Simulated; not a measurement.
# EuZn2As2: parallel and opposed starts, part 2 of 2

Does EuZn2As2 prefer parallel or opposed moments?

Plane-wave spin-polarised DFT; first run at PBE with U = 3.6 eV on Eu f; each input names its own settings.

So far. Step 2 (Order 1, typed as ferro +): The run ends ferromagnetic, with moments up to 6.86 μB.

## (3) Run 2 (antiferro q=(0,1/2,0) +−)

Level of this step: PBE with U = 3.6 eV on Eu f; plane-wave spin-polarised DFT, collinear, default PAW files, self-consistent single point.

Wavevectors q are in fractions of the reciprocal vectors of the first cell as typed.

Now an order with opposed moments, at the same cutoff and smearing.

This order needs a doubled cell of 10 atoms.

input.yaml reads:

```yaml
crystal:
  lattice:
    - [4.2070070711, 0.0, 0.0]
    - [-4.207007071, 7.2867499948, 0.0]
    - [0.0, 0.0, 7.0875974526]
  atoms:
    - { symbol: Eu, position: [0.0, 0.0, 0.0], spin: 7.0 }
    - { symbol: Eu, position: [0.0, 0.5, 0.0], spin: -7.0 }
    - { symbol: Zn, position: [0.66666667, 0.166666665, 0.36750673] }
    - { symbol: Zn, position: [0.66666667, 0.666666665, 0.36750673] }
    - { symbol: Zn, position: [0.33333333, 0.333333335, 0.63249327] }
    - { symbol: Zn, position: [0.33333333, 0.833333335, 0.63249327] }
    - { symbol: As, position: [0.66666667, 0.166666665, 0.73305313] }
    - { symbol: As, position: [0.66666667, 0.666666665, 0.73305313] }
    - { symbol: As, position: [0.33333333, 0.333333335, 0.26694687] }
    - { symbol: As, position: [0.33333333, 0.833333335, 0.26694687] }
magnetization:
  spin_polarized: true
kpoints:
  mp_grid: { grid: [10, 5, 6] }
hamiltonian:
  xc: pbe
  hubbard:
    sites: [{ species: Eu, l: f, u_eff: 3.6 }]
    projectors: ortho-atomic
scf:
  occupations: { method: fermi_dirac, width: 0.15 }
  lower_state_search: "off"
checkpoint:
  write: ground.run
  compress: false
  write_wavefunctions: false
  write_every: 100000
```

Run with:

```console
$ dft run input.yaml --threads 4 --pin off --max-ram 8192MiB --backend cpu --events-out ev --progress --plain --runs-dir out
```

Numbers of over 12 decimals in the logs are rounded to 6 here.

The log of the run:

```text
[...]
Crystal: 10 atoms, lattice volume = 217.273 Å³
Basis set: ecut = 420 eV, 4205 PW (Γ)
Bands: 94, of which v1, the nominal top of the filled ones, is band 71 counted from 1 (70 counted from 0)
Symmetry: 4 space group operations
[...]
k-points: 96 of 300
[...]
Starting moments: Σ|m| = 14 μB on 2 of 10 sites
Starting magnetic order: antiferromagnet; a translation exchanges its spin sublattices: spin-degenerate at every k-point
[...]
SCF iter   1: F=—  HF=-50238.952185 eV  |F-HF|=—  |Δ(HF+E_count)|=         —  Δρ=1.76e-1 (↑1.76e-1 ↓1.76e-1)  dr2=1.71e1  dr2_m=5.93e1  M=0.000 μB ∫|m|=14.918 μB  β_m=1.00  ethr=3.10e-3  ⟨swp⟩=5.9  Hψ=36093  notcnv=0
[...]
SCF iter   2: F=—  HF=-50223.519800 eV  |F-HF|=—  |Δ(HF+E_count)|=    1.54e1  Δρ=3.07e-2 (↑3.07e-2 ↓3.07e-2)  dr2=6.85e0  dr2_m=1.23e0  M=0.000 μB ∫|m|=14.542 μB  β_m=1.00  ethr=3.10e-3  ⟨swp⟩=4.0  Hψ=28855  notcnv=0  defer=113
[...]
spin=Collinear: Resta preconditioning applied to the charge; magnetization (m = ρ↑ − ρ↓) channel mixes plain (no charge-response kernel on spin).
SCF iter   3: F=—  HF=-50227.480742 eV  |F-HF|=—  |Δ(HF+E_count)|=    3.96e0  Δρ=8.20e-3 (↑8.20e-3 ↓8.20e-3)  dr2=1.52e0  dr2_m=7.87e-3  M=0.000 μB ∫|m|=14.353 μB  β_m=1.00  ethr=3.10e-3  ⟨swp⟩=3.3  Hψ=18892  notcnv=0  defer=648
[...]
SCF iter   7: F=—  HF=-50239.410922 eV  |F-HF|=—  |Δ(HF+E_count)|=   7.82e-1  Δρ=2.56e-3 (↑2.56e-3 ↓2.56e-3)  dr2=1.16e-2  dr2_m=1.07e-2  M=0.000 μB ∫|m|=14.196 μB  β_m=0.30  ethr=2.17e-5  ⟨swp⟩=2.5  Hψ=18977  notcnv=0  defer=609
[...]
spin-set hold released at iteration 7 (site moments contracting): the magnetisation degrees of freedom join the quasi-Newton model from the next iteration; the mixer history was flushed
SCF iter   8: F=—  HF=-50239.711219 eV  |F-HF|=—  |Δ(HF+E_count)|=   3.00e-1  Δρ=1.49e-3 (↑1.49e-3 ↓1.49e-3)  dr2=1.96e-3  dr2_m=4.18e-3  M=0.000 μB ∫|m|=14.210 μB  β_m=0.65  ethr=8.15e-6  ⟨swp⟩=2.9  Hψ=15354  notcnv=0  defer=609
[...]
SCF iter  16: F=-50240.007169 eV  HF=-50240.007169 eV  |F-HF|=4.60e-8  |Δ(HF+E_count)|=   5.44e-8  Δρ=3.48e-6 (↑3.48e-6 ↓3.48e-6)  dr2=6.17e-8  dr2_m=1.01e-8  M=0.000 μB ∫|m|=14.209 μB  ethr=7.04e-11  ⟨swp⟩=13.9  Hψ=39833  notcnv=0
SCF 1, on 94 bands, converged in 16 iterations: F = -50240.007169 eV; the run's SCF on all bands comes behind
[...]
SCF converged after 16 iterations
Magnetization: 0.0000 μB (71.0000 up, 71.0000 down)
Absolute magnetization: 14.2124 μB (∫|ρ↑−ρ↓|, with the PAW one-centre terms)
[...]
Per-site moments (μB) at R_I (Å): [(6.860868, 1.270028), (-6.860868, 1.270028), (0.0019836, 1.044172), (-0.0019836, 1.044172), (-0.0019836, 1.044172), (0.0019836, 1.044172), (-0.00454923, 1.044172), (0.00454923, 1.044172), (0.00454923, 1.044172), (-0.00454923, 1.044172)]
Free energy (F): -50240.007169 eV
[...]
Internal energy: -50239.942614 eV  (E = F + TS)
E sigma→0 (E₀):  -50239.974892 eV
Entropy (-TS):   -0.064556 eV (-6.456 meV/atom)
Fermi energy:    10.779751 eV
[...]
--- Band table (eV; the first three rows and the last of 192) ---
  k-point 0 ↑: bands = [... 67 lower, 9.7743, 10.6139, 10.6630, 10.6726, 10.9166, 10.9649, 11.2926, 12.3716, ... 19 higher]
  k-point 1 ↑: bands = [... 67 lower, 9.8014, 10.0533, 10.5126, 10.5238, 10.8266, 11.0469, 11.8909, 12.6491, ... 19 higher]
  k-point 2 ↑: bands = [... 67 lower, 9.8096, 9.8652, 10.2291, 10.2448, 10.7716, 11.2077, 12.1536, 12.4833, ... 19 higher]
  k-point 95 ↓: bands = [... 67 lower, 9.7156, 9.7244, 9.7484, 9.7860, 12.6394, 12.7230, 12.8468, 13.1395, ... 19 higher]
Bands: 96, of which v1, the nominal top of the filled ones, is band 71 counted from 1 (70 counted from 0)
[...]
SCF iter   3: F=-50240.007169 eV  HF=-50240.007169 eV  |F-HF|=2.56e-9  |Δ(HF+E_count)|=   3.16e-9  Δρ=7.76e-7 (↑7.76e-7 ↓7.76e-7)  dr2=7.89e-9  dr2_m=1.73e-10  M=0.000 μB ∫|m|=14.209 μB  ethr=1.12e-11  ⟨swp⟩=1.9  Hψ=20528  notcnv=0
SCF 2 converged in 3 iterations: F = -50240.007169 eV  dr2 = 7.89e-9
SCF converged after 19 iterations (16 of them on 94 bands)
Magnetization: 0.0000 μB (71.0000 up, 71.0000 down)
Absolute magnetization: 14.2123 μB (∫|ρ↑−ρ↓|, with the PAW one-centre terms)
[...]
Per-site moments (μB) at R_I (Å): [(6.860852, 1.270028), (-6.860852, 1.270028), (0.00198362, 1.044172), (-0.00198362, 1.044172), (-0.00198362, 1.044172), (0.00198362, 1.044172), (-0.00454874, 1.044172), (0.00454874, 1.044172), (0.00454874, 1.044172), (-0.00454874, 1.044172)]
Free energy (F): -50240.007169 eV
[...]
Internal energy: -50239.942601 eV  (E = F + TS)
E sigma→0 (E₀):  -50239.974885 eV
Entropy (-TS):   -0.064568 eV (-6.457 meV/atom)
Fermi energy:    10.779786 eV
[...]
--- Band table (eV; the first three rows and the last of 192) ---
  k-point 0 ↑: bands = [... 67 lower, 9.7744, 10.6139, 10.6630, 10.6726, 10.9166, 10.9649, 11.2926, 12.3716, ... 21 higher]
  k-point 1 ↑: bands = [... 67 lower, 9.8016, 10.0533, 10.5126, 10.5239, 10.8266, 11.0469, 11.8908, 12.6491, ... 21 higher]
  k-point 2 ↑: bands = [... 67 lower, 9.8098, 9.8653, 10.2291, 10.2449, 10.7716, 11.2077, 12.1536, 12.4834, ... 21 higher]
  k-point 95 ↓: bands = [... 67 lower, 9.7157, 9.7245, 9.7485, 9.7862, 12.6394, 12.7231, 12.8469, 13.1395, ... 21 higher]
Occupation matrices written to <dir>
```

Run time: 74 s. Hardware: 4 threads of Arm Neoverse V2, shared host; peak memory 3 GiB.

Site moment by atom:

| atom | site moment (μB) |
| --- | --- |
| Eu1 | 6.86 |
| Eu2 | -6.86 |
| Zn3 | 0.00 |
| Zn4 | 0.00 |
| Zn5 | 0.00 |
| Zn6 | 0.00 |
| As7 | 0.00 |
| As8 | 0.00 |
| As9 | 0.00 |
| As10 | 0.00 |

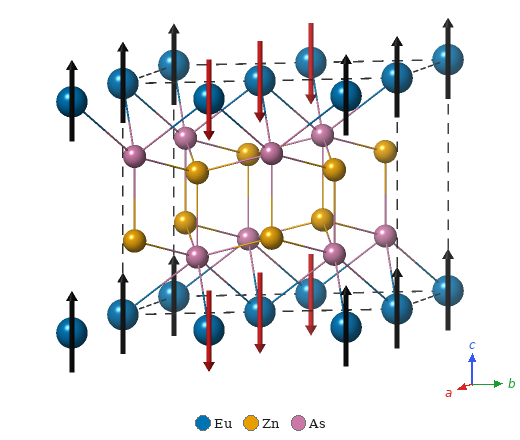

Site moment as arrows, the longest 6.86 μB. Up and down stand for the sign. Arrows give size and sign along the axis of quantisation, drawn up and down the page. The two directions have two colours. Bonds to atoms that aren't drawn are left out. 2×1×1 cells are drawn. Some periodic images of atoms are drawn too.

The run ends antiferromagnetic, with moments up to 6.86 μB, 1.51 meV an atom above the first run in free energy.

## (4) The states side by side

Lowest of the starts tried; no proof of the ground state. Ranking, by row:

| typed order | final state | order kept | energy over the lowest (meV an atom) | energy (meV a magnetic atom) | largest moment (μB) | net moment (μB a cell) | atoms |
| --- | --- | --- | --- | --- | --- | --- | --- |
| ferro + | ferromagnetic | yes | 0 | 0 | 6.863 | 6.986 | 5 |
| antiferro q=(0,1/2,0) +- | antiferromagnetic | yes | 1.512 | 7.56 | 6.861 | 0 | 10 |

## (5) Results

| Quantity | Value |
| --- | --- |
| lowest state found | ferromagnetic (typed ferro +) |
| largest site moment in that state | 6.86 μB |
| net moment a cell in that state | 6.99 μB |
| next state | antiferromagnetic, 7.56 meV a magnetic atom higher |

Of the runs that finished, the ferromagnetic state from the start «ferro +» lies lowest, with moments up to 6.86 μB, 7.6 meV a magnetic atom below the next, an antiferromagnetic state. The moments on Eu change by no more than 1 % between the orders, so they keep their size.

**Limits.** Only free energies at a smearing of 0.15 eV are compared; with states at the Fermi level the differences shift at zero width. Only 2 distinct collinear end states were compared; further patterns, canted and longer-period orders are not in the ranking. Computed site moments are spin alone, and a bulk measurement is set against the net moment of the parallel state; measured ones hold the orbital part as well. The cell is a computed entry of a database, at its computed volume; whether it is the phase that this substance takes at low temperature was not checked, so the results belong to this structure alone. The program's own search for lower states was off in the run that this rests on. The 4f shell is half filled, so it carries no orbital moment to first order.

Computed beside measured:

```
                                     quantity  measured  PBE with U = 3.6 eV on Eu f
moment (net of the parallel state, a Eu) (μB)         7                6.99 (-0.2 %)
```

Measured values from pmc:9427830 (2022).

Verdict: The moment is off by -0.2 %. No cell relaxation is part of this session.

[Logs and program files are shortened in this print: banners, set-up blocks, solver, clock and traceback lines can be left out without a mark of their own.]

[Logs are printed without paths, hosts, clocks, repeated set-up lines and the standing remarks that a program may print on its own settings, such as how far it seeks lower states.]

[Hosts, paths, dates, database ids (printed as entryN), source tags and the programs' standing remarks are cut or masked in the printed files.]

[Where a cell is said to come from a database of computed structures, the database is the Materials Project.]
